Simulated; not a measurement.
## Molecular dynamics of Si₂H₅ClO₂

Si₂H₅ClO₂, SMILES O[Si](O)([SiH3])Cl, computed with RKS r2SCAN/def2-SVP.

The geometry comes from this level: PBE0-D4/def2-TZVP. Figures and captions count atoms from 1; the log counts them from 0 in places.

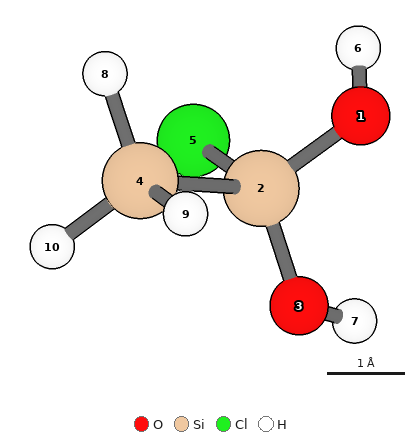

**Figure 1.** The input geometry (ball-and-stick view, seen at a tilt; atoms are numbered from 1 in the order of the input). Bond lengths as drawn: Cl–Si 2.07 Å, H–O 0.96 Å, H–Si 1.49 Å, O–Si 1.63 to 1.64 Å and Si–Si 2.33 Å.

Input file
```yaml
crystal:
  periodic: [false, false, false]
  atoms:
    - {symbol: O, position_ang: [-0.307947, 1.682529, -0.924267]}
    - {symbol: Si, position_ang: [0.278949, 0.191615, -0.583814]}
    - {symbol: O, position_ang: [1.893836, 0.298398, -0.417631]}
    - {symbol: Si, position_ang: [-0.569033, -0.770330, 1.363200]}
    - {symbol: Cl, position_ang: [-0.227122, -1.023159, -2.186058]}
    - {symbol: H, position_ang: [-1.090866, 1.736113, -1.475027]}
    - {symbol: H, position_ang: [2.392123, 0.762478, -1.094503]}
    - {symbol: H, position_ang: [-2.047279, -0.869020, 1.234214]}
    - {symbol: H, position_ang: [-0.237872, 0.071354, 2.542471]}
    - {symbol: H, position_ang: [-0.001789, -2.130978, 1.544415]}
basis:
  gaussian: {orbitals: def2-SVP}
hamiltonian: {xc: {name: r2SCAN}}
md: {timestep: 1 fs, n_steps: 30, ensemble: nvt_langevin, temperature: 1500, initial_velocities: maxwell_boltzmann, friction: 0.01, seed: 833}
```

Run on 4 threads of INTEL XEON PLATINUM @ 2.10GHz, 23 GiB of memory available, shared host.

Run as:
```bash
dft run in.yaml --threads 4 --pin off --events-out ev --progress --plain --max-ram 10444MiB
```

Log
```
Functional definition: r2SCAN
  name "r2SCAN"
  cite "Furness, Kaplan, Ning, Perdew & Sun, J. Phys. Chem. Lett. 11, 8208 (2020) doi:10.1021/acs.jpclett.0c02405"
  cite "Furness, Kaplan, Ning, Perdew & Sun, J. Phys. Chem. Lett. 11, 9248 (2020) doi:10.1021/acs.jpclett.0c03077"
  parent r2scan
  parameter k0 = 0.174
  parameter k1 = 0.065
  parameter a1 = 4.9479
  exchange = r2scan_x(k0 = k0, k1 = k1, a1 = a1)
  correlation = r2scan_c
1163 factors; their error is unknown
mean field evaluation 1: about -32432.8283 eV, gradient 6.8e1 eV
mean field evaluation 2: about -32409.3968 eV, gradient 1.3e2 eV
mean field evaluation 4: about -32440.9103 eV, gradient 3.8e0 eV
mean field evaluation 8: about -32440.9440 eV, gradient 1.0e-1 eV
mean field evaluation 16: about -32440.8599 eV, gradient 5.7e-5 eV
mean field -32440.85993792 eV, -1192.1796135138 hartree, gradient 1.2e-5 eV, S^2 0.000000; 0 other end points of the search recorded, 0 dependent functions left out
the calculation of the forces begins
reference -32440.85994795 eV, -1192.1796138827 hartree; 33, 33 occupied and 74, 74 virtual orbitals, 1163 factors
md step     0: t =     0.00 fs  T =  1350.0 K  F+E_penalty+E_count = -32440.85993792 eV  E_kin = 1.745010 eV  (28 SCF iters)
these checks for a lower state are left out or cut short: starts, cluster_reference, orbital_swaps, neighbouring_geometries, increment
1163 factors; their error is unknown
mean field -32440.76629393 eV, -1192.1761721606 hartree, gradient 1.4e-5 eV, S^2 0.000000; 0 other end points of the search recorded, 0 dependent functions left out
the calculation of the forces begins
reference -32440.76630397 eV, -1192.1761725296 hartree; 33, 33 occupied and 74, 74 virtual orbitals, 1163 factors
md step     1: t =     1.00 fs  T =  1410.8 K  F+E_penalty+E_count = -32440.76629393 eV  E_kin = 1.823537 eV  (28 SCF iters)
[... from here on the SCF iterations and repeated set-up lines of each step are left out, up to the last step ...]
md step     2: t =     2.00 fs  T =  1329.1 K  F+E_penalty+E_count = -32440.60588807 eV  E_kin = 1.718056 eV  (29 SCF iters)
md step     3: t =     3.00 fs  T =  1206.0 K  F+E_penalty+E_count = -32440.47535435 eV  E_kin = 1.558917 eV  (29 SCF iters)
md step     4: t =     4.00 fs  T =  1228.0 K  F+E_penalty+E_count = -32440.35206365 eV  E_kin = 1.587299 eV  (29 SCF iters)
md step     5: t =     5.00 fs  T =  1174.2 K  F+E_penalty+E_count = -32440.24175371 eV  E_kin = 1.517833 eV  (31 SCF iters)
md step     6: t =     6.00 fs  T =  1156.8 K  F+E_penalty+E_count = -32440.12538545 eV  E_kin = 1.495247 eV  (29 SCF iters)
md step     7: t =     7.00 fs  T =   964.8 K  F+E_penalty+E_count = -32440.02519160 eV  E_kin = 1.247072 eV  (29 SCF iters)
md step     8: t =     8.00 fs  T =   951.9 K  F+E_penalty+E_count = -32439.94477085 eV  E_kin = 1.230426 eV  (28 SCF iters)
md step     9: t =     9.00 fs  T =   894.1 K  F+E_penalty+E_count = -32439.80754447 eV  E_kin = 1.155758 eV  (29 SCF iters)
md step    10: t =    10.00 fs  T =   703.2 K  F+E_penalty+E_count = -32439.59657113 eV  E_kin = 0.908898 eV  (29 SCF iters)
md step    11: t =    11.00 fs  T =   636.9 K  F+E_penalty+E_count = -32439.50751217 eV  E_kin = 0.823221 eV  (29 SCF iters)
md step    12: t =    12.00 fs  T =   726.7 K  F+E_penalty+E_count = -32439.54722170 eV  E_kin = 0.939296 eV  (30 SCF iters)
md step    13: t =    13.00 fs  T =   753.2 K  F+E_penalty+E_count = -32439.60137759 eV  E_kin = 0.973604 eV  (30 SCF iters)
md step    14: t =    14.00 fs  T =   803.0 K  F+E_penalty+E_count = -32439.64489250 eV  E_kin = 1.037965 eV  (30 SCF iters)
md step    15: t =    15.00 fs  T =   790.6 K  F+E_penalty+E_count = -32439.68726293 eV  E_kin = 1.021966 eV  (30 SCF iters)
md step    16: t =    16.00 fs  T =   901.9 K  F+E_penalty+E_count = -32439.73775673 eV  E_kin = 1.165859 eV  (30 SCF iters)
md step    17: t =    17.00 fs  T =   912.0 K  F+E_penalty+E_count = -32439.72190614 eV  E_kin = 1.178884 eV  (30 SCF iters)
md step    18: t =    18.00 fs  T =   902.7 K  F+E_penalty+E_count = -32439.61618824 eV  E_kin = 1.166778 eV  (30 SCF iters)
md step    19: t =    19.00 fs  T =   933.9 K  F+E_penalty+E_count = -32439.59801243 eV  E_kin = 1.207190 eV  (29 SCF iters)
md step    20: t =    20.00 fs  T =  1145.2 K  F+E_penalty+E_count = -32439.71563281 eV  E_kin = 1.480297 eV  (29 SCF iters)
md step    21: t =    21.00 fs  T =  1133.4 K  F+E_penalty+E_count = -32439.79142638 eV  E_kin = 1.465053 eV  (30 SCF iters)
md step    22: t =    22.00 fs  T =  1113.9 K  F+E_penalty+E_count = -32439.78161482 eV  E_kin = 1.439843 eV  (30 SCF iters)
md step    23: t =    23.00 fs  T =  1018.2 K  F+E_penalty+E_count = -32439.76031712 eV  E_kin = 1.316164 eV  (29 SCF iters)
md step    24: t =    24.00 fs  T =  1050.6 K  F+E_penalty+E_count = -32439.78567616 eV  E_kin = 1.357949 eV  (30 SCF iters)
md step    25: t =    25.00 fs  T =  1076.9 K  F+E_penalty+E_count = -32439.85531401 eV  E_kin = 1.391997 eV  (29 SCF iters)
md step    26: t =    26.00 fs  T =  1109.8 K  F+E_penalty+E_count = -32439.87338729 eV  E_kin = 1.434480 eV  (29 SCF iters)
md step    27: t =    27.00 fs  T =  1004.5 K  F+E_penalty+E_count = -32439.82103818 eV  E_kin = 1.298364 eV  (29 SCF iters)
md step    28: t =    28.00 fs  T =   992.2 K  F+E_penalty+E_count = -32439.81815719 eV  E_kin = 1.282523 eV  (30 SCF iters)
md step    29: t =    29.00 fs  T =  1030.7 K  F+E_penalty+E_count = -32439.85055476 eV  E_kin = 1.332308 eV  (29 SCF iters)
these checks for a lower state are left out or cut short: starts, cluster_reference, orbital_swaps, neighbouring_geometries, increment
1163 factors; their error is unknown
mean field -32439.85936505 eV, -1192.1428431393 hartree, gradient 1.3e-5 eV, S^2 0.000000; 0 other end points of the search recorded, 0 dependent functions left out
the calculation of the forces begins
reference -32439.85937467 eV, -1192.1428434927 hartree; 33, 33 occupied and 74, 74 virtual orbitals, 1163 factors
1163 factors; their error is unknown
mean field evaluation 256: about -32439.9435 eV, gradient 6.6e-1 eV
mean field -32439.85936505 eV, -1192.1428431393 hartree, gradient 1.3e-5 eV, S^2 0.000000; 1 other end points of the search recorded, 0 dependent functions left out
the calculation of the forces begins
reference -32439.85937467 eV, -1192.1428434927 hartree; 33, 33 occupied and 74, 74 virtual orbitals, 1163 factors
md step    30: t =    30.00 fs  T =  1000.2 K  F+E_penalty+E_count = -32439.85936505 eV  E_kin = 1.292804 eV  (30 SCF iters)
```

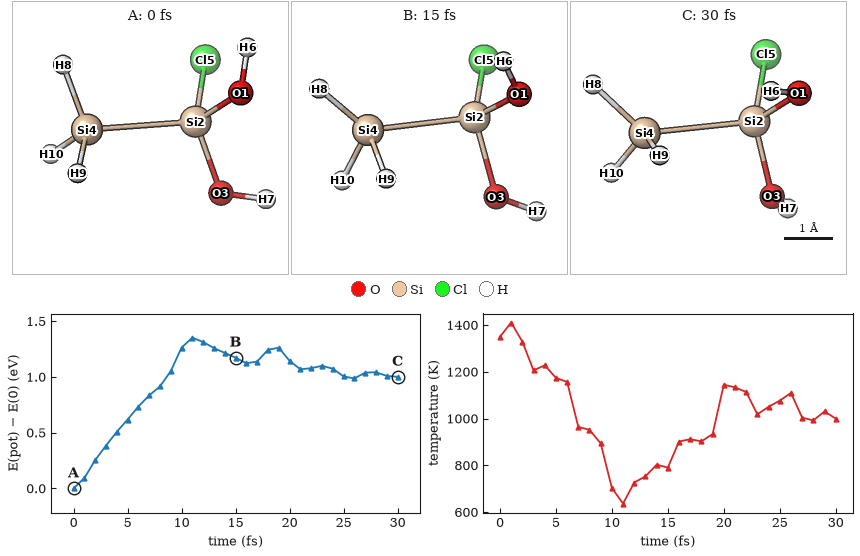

**Figure 2.** Frames of the molecular dynamics (ball-and-stick, seen at a tilt) above the curves, on which the letters mark them. The trajectory kept here has 31 frames over 30 fs. The temperature starts at 1350 K, ranges from 637 to 1411 K and averages 1007 K over the second half. The potential energy ends 1.001 eV above its first value. After an unweighted best fit of the last frame on the first, the root-mean-square displacement is 0.59 Å, and H6 has moved furthest (1.09 Å).

```
Total energy: -32439.85937467 eV, -1192.1428434927 hartree
Atom 0 at    -0.120670     1.674413    -0.957873 Å, force    -1.578923     1.703902     1.296042 eV/Å
Atom 1 at     0.373356     0.186343    -0.586611 Å, force    -1.609563    -2.621996    -0.650223 eV/Å
Atom 2 at     1.934200     0.264458    -0.140621 Å, force     2.291602    -1.368978    -1.395462 eV/Å
Atom 3 at    -0.530663    -0.708711     1.409542 Å, force    -2.231360     1.448625    -1.170747 eV/Å
Atom 4 at    -0.188796    -1.046223    -2.305722 Å, force     0.865669     0.783029     1.055304 eV/Å
Atom 5 at    -0.659761     1.982924    -0.172454 Å, force     0.684120     0.013899    -1.377578 eV/Å
Atom 6 at     2.570495    -0.281190    -0.694660 Å, force    -0.898307     0.962291     1.079644 eV/Å
Atom 7 at    -1.953685    -1.063572     1.822714 Å, force     0.153243     0.091973    -0.796240 eV/Å
Atom 8 at    -0.427328     0.563202     2.094680 Å, force     0.547455     0.760326     0.997110 eV/Å
Atom 9 at     0.168072    -1.790323     1.899608 Å, force     1.776064    -1.773073     0.962149 eV/Å
Dipole moment:     0.204772     0.008974     0.259086 e Å
```

Trajectory as extended XYZ (Å, eV, eV/Å), 10 of the 31 frames kept, from step=0 to step=30
```
10
Properties=species:S:1:pos:R:3:forces:R:3 step=0 time_fs=0.0 energy=-32440.85994 temperature=1350.0
O    -0.3079    1.6825   -0.9243   -0.0253   0.6002   0.0068
Si    0.2789    0.1916   -0.5838   -0.3332  -0.4387   0.3524
O     1.8938    0.2984   -0.4176    0.5584  -0.1164   0.3127
Si   -0.5690   -0.7703    1.3632    0.0906   0.0816  -0.1670
Cl   -0.2271   -1.0232   -2.1861   -0.1092  -0.2523  -0.2923
H    -1.0909    1.7361   -1.4750   -0.2576   0.0587  -0.1614
H     2.3921    0.7625   -1.0945    0.1576   0.1536  -0.2088
H    -2.0473   -0.8690    1.2342   -0.1438  -0.0203   0.0015
H    -0.2379    0.0714    2.5425    0.0202   0.0715   0.1249
H    -0.0018   -2.1310    1.5444    0.0423  -0.1379   0.0313
10
Properties=species:S:1:pos:R:3:forces:R:3 step=3 time_fs=3.0 energy=-32440.47535 temperature=1206.0
O    -0.2749    1.6797   -0.9039   -2.4862   1.1714  -1.2225
Si    0.2659    0.1700   -0.6146    0.9124   0.1211   1.4174
O     1.8948    0.2957   -0.3807   -0.3796  -0.4587   0.4789
Si   -0.5941   -0.7718    1.3409    3.3540   0.2287   1.2799
Cl   -0.2169   -1.0024   -2.1799   -0.3086  -0.8818  -1.2062
H    -1.1939    1.7644   -1.3270    2.0211  -0.1504   0.9317
H     2.5077    0.6580   -1.0173    0.1103   0.2225  -0.4198
H    -2.0008   -0.7987    1.3553   -1.8063  -0.3602  -0.0024
H    -0.1104    0.1204    2.5529   -0.4937  -0.5361  -0.9604
H     0.1992   -2.0926    1.6136   -0.9235   0.6435  -0.2967
10
Properties=species:S:1:pos:R:3:forces:R:3 step=7 time_fs=7.0 energy=-32440.02519 temperature=964.8
O    -0.2464    1.6867   -0.8919    0.9179   0.2215   0.0145
Si    0.2542    0.1369   -0.6544    2.2126   1.9980   3.0746
O     1.9073    0.2976   -0.3243    0.2676   0.0147  -1.2236
Si   -0.6055   -0.7629    1.3202    1.5399   0.0611   1.3468
Cl   -0.2013   -0.9771   -2.1730   -0.6268  -1.9141  -2.7492
H    -1.1619    1.8111   -1.0701   -1.3203   0.2897  -0.2970
H     2.6300    0.5992   -0.9589   -1.7669  -0.5736   1.0457
H    -2.1327   -0.7542    1.5372    0.8263  -0.4907  -0.2331
H    -0.0205    0.1362    2.4240   -0.5225  -0.0078  -0.4984
H     0.4100   -1.9449    1.6787   -1.5278   0.4011  -0.4803
10
Properties=species:S:1:pos:R:3:forces:R:3 step=10 time_fs=10.0 energy=-32439.59657 temperature=703.2
O    -0.2299    1.6963   -0.8902   -0.8176   0.0460  -0.1568
Si    0.2537    0.1175   -0.6705    2.4338   3.1069   3.9038
O     1.9155    0.2991   -0.2819   -4.1166  -1.3463   1.6956
Si   -0.6024   -0.7547    1.3127   -0.9595  -0.3306  -0.0878
Cl   -0.1919   -0.9672   -2.1769   -0.6969  -2.3610  -3.4813
H    -1.1948    1.8589   -0.9047    0.6679  -0.1076  -0.0497
H     2.6079    0.4979   -0.8432    2.1255   0.6830  -2.1797
H    -2.1899   -0.7664    1.6740    1.7764  -0.4306  -0.5872
H    -0.0100    0.1168    2.2569    0.2999   1.6454   1.1625
H     0.4135   -1.7864    1.7028   -0.7130  -0.9052  -0.2194
10
Properties=species:S:1:pos:R:3:forces:R:3 step=13 time_fs=13.0 energy=-32439.60138 temperature=753.2
O    -0.2174    1.7053   -0.8854   -0.5577  -0.3264  -0.0446
Si    0.2578    0.1076   -0.6746    2.1054   3.4890   3.9900
O     1.9106    0.2915   -0.2363   -0.2446  -0.4083  -1.5420
Si   -0.6037   -0.7499    1.3067   -1.2515   0.4038  -0.2723
Cl   -0.1904   -0.9651   -2.1830   -0.6489  -2.3760  -3.6529
H    -1.1668    1.9061   -0.7799    0.5454  -0.1702  -0.1333
H     2.6693    0.4313   -0.8791   -1.6502  -0.2827   0.9512
H    -2.0851   -0.8497    1.7911    1.0008  -0.1940  -0.6323
H     0.0272    0.2090    2.1354    0.2894   1.7510   1.1292
H     0.3638   -1.6950    1.7534    0.4119  -1.8863   0.2070
10
Properties=species:S:1:pos:R:3:forces:R:3 step=17 time_fs=17.0 energy=-32439.72191 temperature=912.0
O    -0.1953    1.7060   -0.8886   -0.0670  -0.3306  -0.0942
Si    0.2694    0.1151   -0.6655    1.7782   2.6671   3.3708
O     1.9246    0.2722   -0.1832   -2.0487  -0.6116  -0.5779
Si   -0.6097   -0.7470    1.3024    3.8677   1.6617   0.9096
Cl   -0.1888   -0.9749   -2.1982   -0.3110  -1.7253  -2.8059
H    -1.0892    1.9911   -0.6554    0.1291  -0.1802  -0.0905
H     2.6241    0.3119   -0.8397    0.0607  -0.0246  -0.3110
H    -1.8377   -0.9879    1.9030   -2.3435  -0.2607   0.4090
H     0.0828    0.4651    2.1047   -0.9335  -0.8327  -0.4790
H     0.3392   -1.7708    1.8458   -0.1321  -0.3631  -0.3308
10
Properties=species:S:1:pos:R:3:forces:R:3 step=20 time_fs=20.0 energy=-32439.71563 temperature=1145.2
O    -0.1701    1.6985   -0.8979   -1.7468   0.9205   0.4662
Si    0.2884    0.1401   -0.6480    1.1261   0.7499   2.1157
O     1.9236    0.2632   -0.1548   -2.7099  -0.3794   0.3171
Si   -0.5978   -0.7406    1.3129    3.2759   0.4579   2.0501
Cl   -0.1861   -0.9900   -2.2240    0.1061  -0.7923  -1.4643
H    -1.0477    2.0242   -0.5378    1.5620  -0.6824  -0.7030
H     2.5882    0.1992   -0.8104    1.2328  -0.1581  -1.2380
H    -1.8293   -1.1199    1.9776   -1.1366   0.1673  -0.2406
H     0.0462    0.5807    2.0606   -0.9513  -1.3880  -0.4056
H     0.3481   -1.9116    1.9082   -0.7584   1.1047  -0.8978
10
Properties=species:S:1:pos:R:3:forces:R:3 step=23 time_fs=23.0 energy=-32439.76032 temperature=1018.2
O    -0.1493    1.6831   -0.9149    0.0537   0.9364  -0.5955
Si    0.3093    0.1660   -0.6258    0.6923  -1.4212   0.7981
O     1.9258    0.2579   -0.1361    0.5566  -0.8269  -2.2350
Si   -0.5769   -0.7277    1.3351    0.7943  -1.1182   2.2464
Cl   -0.1855   -1.0084   -2.2558    0.4544   0.0103  -0.2902
H    -0.9062    1.9974   -0.4378   -0.7396   0.4347   0.3204
H     2.6214    0.0615   -0.8478   -1.4210   0.3665   1.4900
H    -1.9208   -1.2004    2.0245    0.6544   0.8236  -1.1371
H    -0.0735    0.5948    1.9847   -0.4049  -0.7888   0.3038
H     0.3031   -1.9881    1.9260   -0.6402   1.5836  -0.9010
10
Properties=species:S:1:pos:R:3:forces:R:3 step=27 time_fs=27.0 energy=-32439.82104 temperature=1004.5
O    -0.1286    1.6710   -0.9433   -1.7945   2.2096   0.8450
Si    0.3442    0.1859   -0.5995   -0.3775  -2.9298  -0.1514
O     1.9326    0.2579   -0.1400   -2.1270   0.8365   1.4277
Si   -0.5442   -0.7146    1.3790   -1.5402  -0.7684   0.3795
Cl   -0.1874   -1.0304   -2.2899    0.7592   0.5924   0.6616
H    -0.7713    1.9784   -0.2493    0.7543  -0.0206  -1.1002
H     2.5368   -0.0942   -0.7272    2.4355  -1.2847  -1.9880
H    -1.9674   -1.1712    1.9582    0.9236   0.7356  -1.1559
H    -0.2746    0.5879    1.9809    0.3137   0.4938   1.0629
H     0.1961   -1.8913    1.8906    0.6527   0.1355   0.0189
10
Properties=species:S:1:pos:R:3:forces:R:3 step=30 time_fs=30.0 energy=-32439.85937 temperature=1000.2
O    -0.1207    1.6744   -0.9579   -1.5789   1.7039   1.2960
Si    0.3734    0.1863   -0.5866   -1.6096  -2.6220  -0.6502
O     1.9342    0.2645   -0.1406    2.2916  -1.3690  -1.3955
Si   -0.5307   -0.7087    1.4095   -2.2314   1.4486  -1.1707
Cl   -0.1888   -1.0462   -2.3057    0.8657   0.7830   1.0553
H    -0.6598    1.9829   -0.1725    0.6841   0.0139  -1.3776
H     2.5705   -0.2812   -0.6947   -0.8983   0.9623   1.0796
H    -1.9537   -1.0636    1.8227    0.1532   0.0920  -0.7962
H    -0.4273    0.5632    2.0947    0.5475   0.7603   0.9971
H     0.1681   -1.7903    1.8996    1.7761  -1.7731   0.9621
```

Results in brief

| quantity | value |
| --- | --- |
| outcome | finished |
| mean temperature over the second half | 1007 K |
| trajectory | 30 steps, 30 fs |
| ensemble | nvt_langevin |
| temperature in the input | 1500 K |
| time step | 1 fs |
| potential energy (last step) | −32439.8594 eV |
| SCF solution under orbital rotations (last step) | stable |
| largest force (length of the vector) (last step) | 3.145 eV/Å |
| dipole moment (last step) | 1.59 D |
| wall time | 43 s (CPU time 2.6 min) |
| peak memory | 0.51 GiB |

Remarks

So short a trajectory is not equilibrated. The logged temperature at the start can lie below the typed one, since it is counted over all degrees of freedom. The temperature stays far from the 1500 K of the thermostat over the second half: the run isn't equilibrated.

Hardware used: 4 threads of Intel Xeon Platinum 8581C. The machine was shared with other jobs. The program was a development build.
